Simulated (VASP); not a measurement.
# H3C2: molecular dynamics, part 2 of 4

What do the atoms of H3C2 do when heated? The start is a cell from a database of measured crystal structures.

VASP 6.6.1; PBEsol; plane waves and PAW (C, H).

So far: Starting point; Relax the host.

### Step 2. Relax the host (continued)

Parts of OUTCAR (step 2):

```text
ion  position               nearest neighbor table
   1  0.727  0.727  0.719-   6 1.07   7 1.07   9 1.09   3 1.47
   2  0.273  0.273  0.281-   5 1.07   8 1.07  10 1.09   4 1.47
   3  0.921  0.921  0.916-   4 1.20   1 1.47
   4  0.079  0.079  0.084-   3 1.20   2 1.47
   5  0.485  0.217  0.228-   2 1.07
   6  0.783  0.515  0.772-   1 1.07
   7  0.515  0.783  0.772-   1 1.07
   8  0.217  0.485  0.228-   2 1.07
   9  0.730  0.730  0.453-   1 1.09
  10  0.270  0.270  0.547-   2 1.09

  LATTYP: Found a base centered monoclinic cell.
 ALAT       =     7.1588900000
 B/A-ratio  =     0.9017166069
 C/A-ratio  =     0.5696665265
 COS(beta)  =    -0.1917255076

 Subroutine GETGRP returns: Found  4 space group operations
 (whereof  4 operations were pure point group operations)

The static configuration has the point symmetry C_2h.

 Found     14 irreducible k-points:

   k-points           NKPTS =     14   k-points in BZ     NKDIM =     14   number of bands    NBANDS=     21

   dimension x,y,z NGX =    28 NGY =   28 NGZ =   24
   dimension x,y,z NGXF=    56 NGYF=   56 NGZF=   48

   ENCUT  =  520.0 eV  38.22 Ry    6.18 a.u.   8.96  8.96  7.58*2*pi/ulx,y,z

   NELECT =      22.0000    total number of electrons

 k-points in reciprocal lattice and weights: Automatic mesh
   0.00000000  0.00000000  0.00000000       0.028
   0.33333333  0.00000000  0.00000000       0.111
   0.33333333  0.33333333  0.00000000       0.056
  -0.33333333  0.33333333  0.00000000       0.056
   0.00000000  0.00000000  0.25000000       0.056
   0.33333333  0.00000000  0.25000000       0.111
  -0.33333333 -0.00000000  0.25000000       0.111
   0.33333333  0.33333333  0.25000000       0.056
  -0.33333333  0.33333333  0.25000000       0.111
[...]
0.33333333  0.33333333  0.50000000       0.056
  -0.33333333  0.33333333  0.50000000       0.056

 average (electrostatic) potential at core
       1 -54.8189       2 -54.8189       3 -54.6471       4 -54.6471       5 -37.2928
       6 -37.2928       7 -37.2928       8 -37.2928       9 -37.3082      10 -37.3082

 E-fermi :  -1.3067

 k-point     1 :       0.0000    0.0000    0.0000
  band No.  band energies     occupation
    ...
      7      -5.7639      2.00000
      8      -5.6949      2.00000
      9      -5.6869      2.00000
     10      -2.9005      2.00000
     11      -2.4824      2.00000
     12       3.0545      0.00000
     13       4.1129      0.00000
     14       5.0529      0.00000
     15       6.5432      0.00000
     16       7.5582      0.00000
    ...

 k-point     2 :       0.3333    0.0000    0.0000
  band No.  band energies     occupation
    ...
      7      -5.9938      2.00000
      8      -5.7911      2.00000
      9      -5.7057      2.00000
     10      -2.5103      2.00000
     11      -1.9929      2.00000
     12       3.5950      0.00000
     13       3.8198      0.00000
     14       4.6203      0.00000
     15       5.9538      0.00000
     16       7.2240      0.00000
    ...

 k-point     3 :       0.3333    0.3333    0.0000
  band No.  band energies     occupation
    ...
      7      -5.9886      2.00000
      8      -5.6098      2.00000
      9      -5.4255      2.00000
     10      -2.0957      2.00000
     11      -1.7481      2.00000
     12       3.3681      0.00000
     13       4.1992      0.00000
     14       4.2039      0.00000
     15       5.6999      0.00000
     16       7.1700      0.00000
    ...

  Total        0.1695172     -0.2150848      0.0281107      0.0000000      0.0000000      0.1532315
  in kB        2.9168490     -3.7009209      0.4836961      0.0000000      0.0000000      2.6366241
  external PRESSURE =      -0.1001253 kB  Pullay stress =       0.0000000 kB

  energy-cutoff  :      520.00
  volume of cell :       93.11
      direct lattice vectors                 reciprocal lattice vectors
     3.580694075 -3.241267603 -0.002429181     0.139656267 -0.154260635  0.027321457
     3.580694075  3.241267603 -0.002429181     0.139656267  0.154260635  0.027321457
    -0.784873064  0.000000000  4.011954511     0.000169120  0.000000000  0.249288155

 POSITION                                       TOTAL-FORCE (eV/Angst)
 -----------------------------------------------------------------------------------
      4.65182      0.00000      2.88575         0.002080     -0.000000     -0.008140
      1.72470      0.00000      1.12134        -0.002080     -0.000000      0.008140
      5.86822      0.00000      3.67300        -0.026568     -0.000000     -0.013408
      0.50829      0.00000      0.33410         0.026568     -0.000000      0.013408
      2.34070     -0.89396      0.90898         0.014580      0.002203      0.000591
      4.03581     -0.89396      3.09811        -0.014580      0.002203     -0.000591
      4.03581      0.89396      3.09811        -0.014580     -0.002203     -0.000591
      2.34070      0.89396      0.90898         0.014580     -0.002203      0.000591
      4.88084      0.00000      1.80496         0.014740     -0.000000      0.021421
      1.49567      0.00000      2.20213        -0.014740     -0.000000     -0.021421
 -----------------------------------------------------------------------------------
    total drift:                               -0.000000     -0.000000      0.000000

  FREE ENERGIE OF THE ION-ELECTRON SYSTEM (eV)
  ---------------------------------------------------
  free  energy   TOTEN  =       -57.5347634463 eV

  energy  without entropy=      -57.5347634463  energy(sigma->0) =      -57.53476345

 reached required accuracy - stopping structural energy minimisation

 total charge
# of ion       s       p       d       tot
------------------------------------------
    1        0.831   1.810   0.000   2.640
    2        0.831   1.810   0.000   2.640
    3        0.893   1.756   0.000   2.649
    4        0.893   1.756   0.000   2.649
    5        0.619   0.043   0.000   0.662
    6        0.619   0.043   0.000   0.662
    7        0.619   0.043   0.000   0.662
    8        0.619   0.043   0.000   0.662
    9        0.620   0.043   0.000   0.664
   10        0.620   0.043   0.000   0.664
--------------------------------------------------
tot          7.162   7.393   0.000  14.554

[... 3 further parts left out ...]
```

CONTCAR:

```
H3C2
   1.00000000000000
     3.5806940751967780   -3.2412676027724978   -0.0024291808385845
     3.5806940751967780    3.2412676027724978   -0.0024291808385845
    -0.7848730635214995    0.0000000000000000    4.0119545108449346
  C               H
     4     6
Direct
     0.7284983193447192    0.7284983193447192    0.7201705065804124
     0.2715016806552806    0.2715016806552806    0.2798294934195878
     0.9198858623740257    0.9198858623740257    0.9166279415437389
     0.0801141376259745    0.0801141376259745    0.0833720584562611
     0.4896318350972349    0.2138251333312251    0.2269945288570332
     0.7861748666687750    0.5103681649027650    0.7730054711429667
     0.5103681649027650    0.7861748666687750    0.7730054711429667
     0.2138251333312251    0.4896318350972349    0.2269945288570332
     0.7309542501097916    0.7309542501097916    0.4507813551280377
     0.2690457498902082    0.2690457498902082    0.5492186448719623
```

The gap is read on the k-mesh alone, so it is an upper bound where the band edges lie off the mesh. The PAW data sets were made with PBE, which is usual practice but a small mismatch for other functionals. The run keeps the 4 symmetry operations of its start, so it cannot find a distortion of lower symmetry.

The steps of the relaxation:

```
step  energy less that of the first step (eV)  largest force (eV/Å)  pressure (GPa)  volume (Å³)
   1                                   0.0000                2.0611            3.20        92.48
   2                                   1.2130               13.3615           -3.75        94.48
   3                                  -0.0581                1.2398            1.16        92.82
   4                                   0.0210                2.3874           -0.62        93.97
   5                                  -0.0860                0.2819            0.46        93.20
   6                                  -0.0856                0.7702            0.10        93.41
   7                                  -0.0879                0.2993            0.26        93.30
   8                                  -0.0873                0.4952           -0.53        93.49
   9                                  -0.0888                0.0856           -0.10        93.38
  10                                  -0.0895                0.0421           -0.21        93.40
  11                                  -0.0897                0.0551           -0.32        93.42
  12                                  -0.0901                0.0684           -0.26        93.33
  13                                  -0.0902                0.1569           -0.20        93.25
  14                                  -0.0903                0.0792           -0.14        93.20
  15                                  -0.0904                0.0311           -0.04        93.13
  16                                  -0.0905                0.0298           -0.01        93.11
```

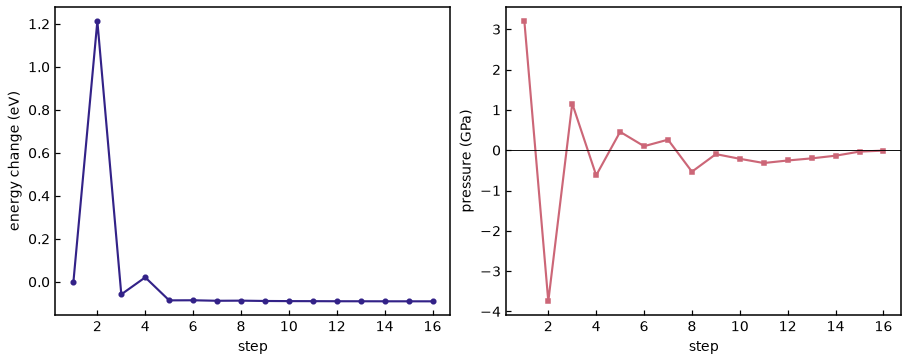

Energy and pressure along the relaxation.

```
     cell as run  before  after  change
           a (Å)   4.820  4.830  +0.2 %
           b (Å)   4.820  4.830  +0.2 %
           c (Å)   4.078  4.088  +0.2 %
           α (°)   98.19  98.21  +0.0 %
           β (°)   98.19  98.21  +0.0 %
           γ (°)   84.08  84.30  +0.3 %
volume (Å³/atom)    9.25   9.31  +0.7 %
```

The atoms that moved most (Å, as changes of fractional coordinates times the final cell):

```
atom      dx      dy      dz  length
  H8   0.005   0.024  -0.004   0.025
  H5   0.005  -0.024  -0.004   0.025
  H7  -0.005   0.024   0.004   0.025
  H6  -0.005  -0.024   0.004   0.025
  C1   0.011   0.000   0.005   0.012
  C2  -0.011   0.000  -0.005   0.012
  C4   0.011   0.000  -0.002   0.011
  C3  -0.011   0.000   0.002   0.011
```

The relaxed structure:

```cif
data_structure
_symmetry_space_group_name_H-M 'P 1'
_symmetry_Int_Tables_number 1
_cell_length_a 4.8298
_cell_length_b 4.8298
_cell_length_c 4.0880
_cell_angle_alpha 98.212
_cell_angle_beta 98.212
_cell_angle_gamma 84.303
_cell_volume 93.11
loop_
_atom_site_label
_atom_site_type_symbol
_atom_site_fract_x
_atom_site_fract_y
_atom_site_fract_z
_atom_site_occupancy
C1 C 0.72850 0.72850 0.72017 1
C2 C 0.27150 0.27150 0.27983 1
C3 C 0.91989 0.91989 0.91663 1
C4 C 0.08011 0.08011 0.08337 1
H5 H 0.48963 0.21383 0.22699 1
H6 H 0.78617 0.51037 0.77301 1
H7 H 0.51037 0.78617 0.77301 1
H8 H 0.21383 0.48963 0.22699 1
H9 H 0.73095 0.73095 0.45078 1
H10 H 0.26905 0.26905 0.54922 1
```

A gap read on the k-mesh alone can miss the band edges.

Numbers from this step:

- electronic cycles: 79
- electrons: 22
- free energy (TOTEN): -57.5348 eV
- Fermi energy: -1.307 eV
- metallic: no
- gap on the k-mesh: 4.803 eV
- least direct gap on the k-mesh: 5.116 eV

The run ended after 16 ionic steps, 0.090 eV below its first step, once forces and stress met EDIFFG = -0.03.

Run times and hardware (VASP, PBEsol, H3C2), all on 4 MPI ranks of AMD EPYC 7R43 (Zen 3), shared host:

| run | atoms | k-mesh | cutoff | wall time |
| --- | --- | --- | --- | --- |
| cell relaxation | 10 | 3×3×4 | 520 eV | 93 s |
| dynamics of 250 steps | 40 | 1×1×1 | 340 eV | 24 min |

(Continued in part 3 of 4.)

[Lines on the potential files, build, host, timing and source positions are cut from VASP's logs without a mark.]

[Logs are printed without paths, hosts, clocks, repeated set-up lines and the standing remarks that a program may print on its own settings, such as how far it seeks lower states.]

[Hosts, paths, dates, database ids (printed as entryN), source tags and the programs' standing remarks are cut or masked in the printed files.]

[Runs that stopped without an error message from VASP are left out.]
